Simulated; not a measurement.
# ScAg: vibrational heat capacity

ScAg, cubic, space group Pm3̄m (No. 221), with a = 3.382 Å. The phonons behind the curve were computed with PBEsol from force constants that density-functional perturbation theory gave on 4 × 4 × 4 wavevectors (a plane-wave cutoff of 420 eV and 12 × 12 × 12 k-points), at the computed lattice constants.

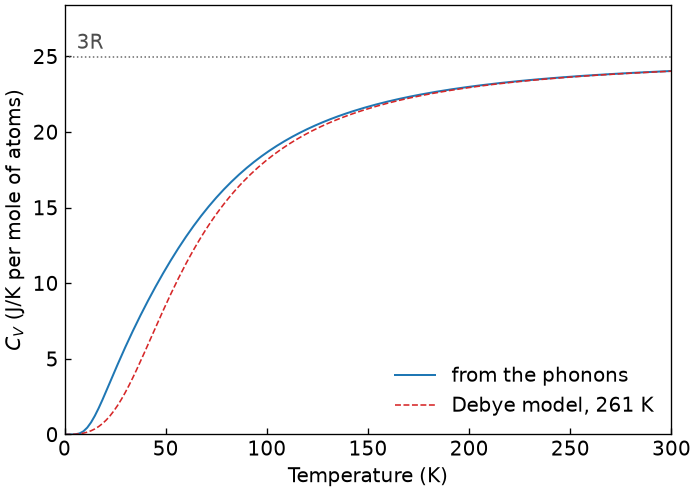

At 300 K the heat capacity is 24.0 J/K per mole of atoms, 96 % of the classical 3R = 24.9. Half of 3R is reached at 57 K and 90 % at 175 K. The highest phonon frequency is 227 cm⁻¹, which corresponds to 327 K: far below that temperature the stiffest modes are hardly excited. The dashed line is a Debye model with 261 K, taken from the second moment of the spectrum. It departs most near 34 K, where it is 3.1 J/K lower than the sum over the computed modes. The calculation is harmonic and at constant volume, so a measured heat capacity at constant pressure lies somewhat higher at high temperature.

Cost of the run (DFPT phonons, PBEsol, ScAg, 2 atoms, k-mesh 12×12×12, cutoff 420 eV, q-mesh 4×4×4): 4.2 min of wall time on 4 threads of Arm Neoverse V2, shared host.
